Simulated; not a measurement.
# Relaxation around Sb on the P site in GaP

Sb on the P site in GaP, a crystal with space group F4̄3m: charge state +1, in a supercell of 54 atoms whose total spin moment was set to 1 μB. The atoms were relaxed with r²SCAN.

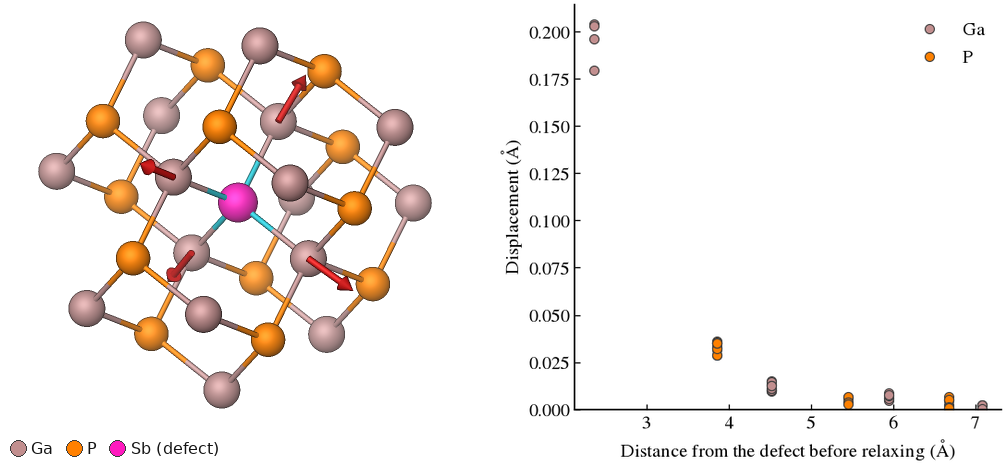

Left: the surroundings of the defect before relaxing, with arrows 7 times as long as the displacements. Right: how far each other atom moves.

The nearest neighbours of the Sb atom are four Ga. Their distance from it grows from 2.36 to 2.56 Å on average. The largest displacement of another atom is 0.20 Å; beyond 5.8 Å, half the shortest distance between a defect and its periodic image, no atom moves by more than 0.01 Å.

Cost of the run (relaxation of atoms, r2SCAN, spin-polarised, Ga27SbP26, 54 atoms, charge +1, k-mesh 2×2×2, cutoff 500 eV): 29 min of wall time on 4 threads of Arm Neoverse V2, shared host.
